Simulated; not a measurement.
# Lattice vibrations of Tl along high-symmetry lines

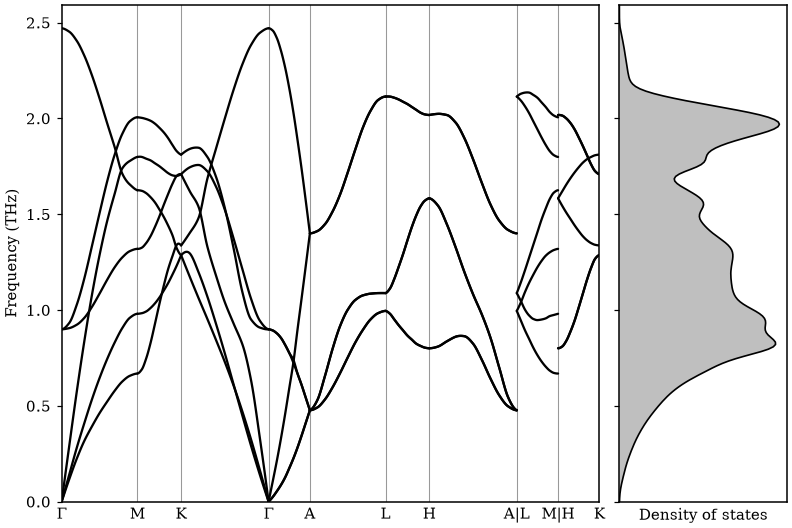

Tl in the hexagonal space group P6₃/mmc; a = 3.571 Å and c = 5.671 Å. Frequencies computed with PBE by density-functional perturbation theory on 3 × 3 × 2 wavevectors (a plane-wave cutoff of 420 eV and 12 × 12 × 6 k-points), at the computed lattice constants. The density of states beside it is slightly smoothed.

Half of the modes lie below 1.23 THz. Next to Γ, towards M, the slopes of the three acoustic branches are 0.7, 0.9 and 1.8 km/s; these are the speeds of sound in that direction. Along Γ–A, for example, the two lowest branches coincide: they are the transverse acoustic pair, which reaches 0.48 THz at A. The zero-point energy comes to 8.0 meV per atom.

Measured cost: 9.1 min on 4 threads of Arm Neoverse V1, shared host (DFPT phonons and electron-phonon coupling, PBE, Tl, 2 atoms, k-mesh 12×12×6, cutoff 420 eV, q-mesh 3×3×2, dense mesh 18×18×12).
